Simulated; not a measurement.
# Vibrational spectrum of crystalline MoTe₂

MoTe₂ (space group P6₃/mmc, No. 194), a = 3.557 Å and c = 15.336 Å. The plot shows phonons computed with PBE from force constants that density-functional perturbation theory gave on 3 × 3 × 1 wavevectors (a plane-wave cutoff of 420 eV and 9 × 9 × 2 k-points), at the computed lattice constants.

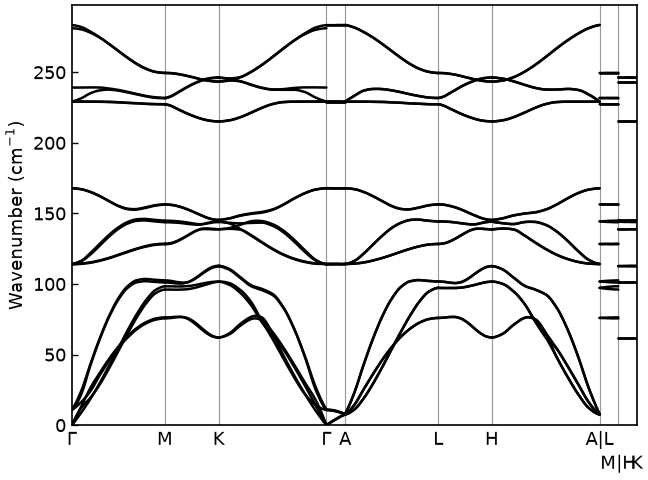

## Questions

1. What is the widest gap in the spectrum on these lines?
2. How many atoms does the primitive cell hold, judging by the number of branches?
3. What is the highest frequency on the path, in cm⁻¹ and in THz?

## Answers

1. It runs from 168 to 215 cm⁻¹, with 12 branches below it.
2. Six: there are 18 branches, three for each atom.
3. 283 cm⁻¹, which is 8.50 THz.

Its layers are held together partly by dispersion forces, which PBE leaves out, so spacings and soft modes between them are uncertain. Along one cell axis the force constants reach over a single cell, so the dispersion in that direction is only rough.

The run (DFPT phonons, PBE, Te2Mo, 6 atoms, k-mesh 9×9×2, cutoff 420 eV, q-mesh 3×3×1) took 8.2 min on 4 threads of Intel Xeon at 2.50GHz (Skylake/Cascade Lake), shared host.
